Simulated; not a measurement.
# Infrared spectrum of Al₂O₃ from first principles

Corundum (Al₂O₃) in the trigonal space group R3̄c; a = 4.716 Å and c = 12.855 Å. Zone-centre modes computed with LDA by linear response (a plane-wave cutoff of 1143 eV and 6 × 6 × 6 k-points). Each line is drawn with a width of 6 cm⁻¹, chosen for the plot; the lines are those of transverse modes, and the longitudinal ones of polar modes lie higher.

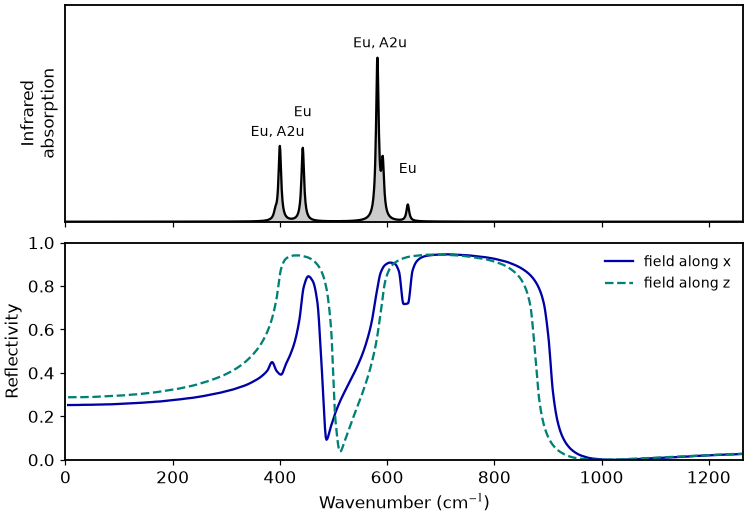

The primitive cell has ten atoms, so there are 27 optical modes at the zone centre; they fall on 18 frequencies. The strongest infrared line is the Eu one at 581.9 cm⁻¹. With the field along x more than 80 % of the light is reflected from about 445 to 465 cm⁻¹, from about 585 to 625 cm⁻¹ and from about 645 to 880 cm⁻¹: reststrahlen bands. The reflectivity treats each mode as an oscillator whose damping is assumed to be 2 % of its frequency.

Measured cost: 2.9 min on 8 threads of Arm Neoverse V1, shared host (DFPT phonons, LDA, Al2O3, 10 atoms, k-mesh 6×6×6, cutoff 1142.9 eV).
